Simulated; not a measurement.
# Atomic motion in the optical modes of TlCl

TlCl, orthorhombic, space group Cmcm (No. 63), a = 4.094 Å, b = 11.586 Å and c = 4.569 Å. Drawn is one of the zone-centre modes. The arrows give direction and relative size of each atom's displacement. Modes computed with LDA by linear response (a plane-wave cutoff of 420 eV and 8 × 8 × 6 k-points), at the computed lattice constants.

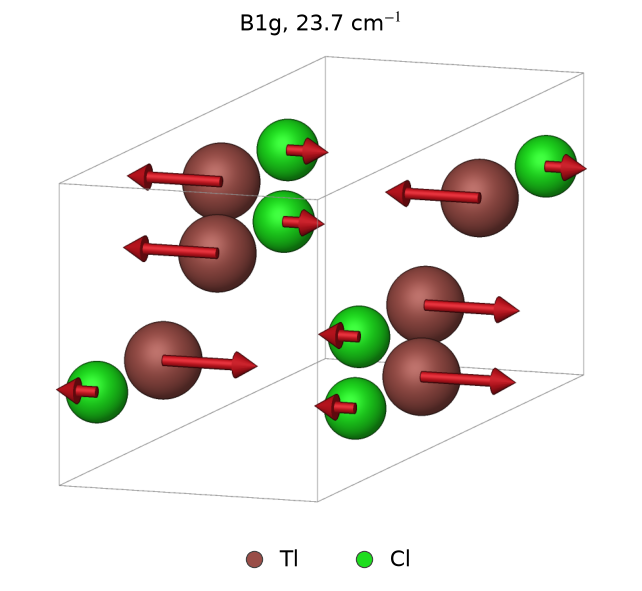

The B1g mode at 23.7 cm⁻¹: Tl has 97 % of the kinetic energy. It absorbs no infrared light.

This is not the usual form of TlCl, which has the space group Pm3̄m.

Measured cost: 3.4 min on 2 threads of Intel Xeon Platinum 8559C (Emerald Rapids), shared host (DFPT phonons, LDA, TlCl, 4 atoms, k-mesh 8×8×6, cutoff 420 eV).
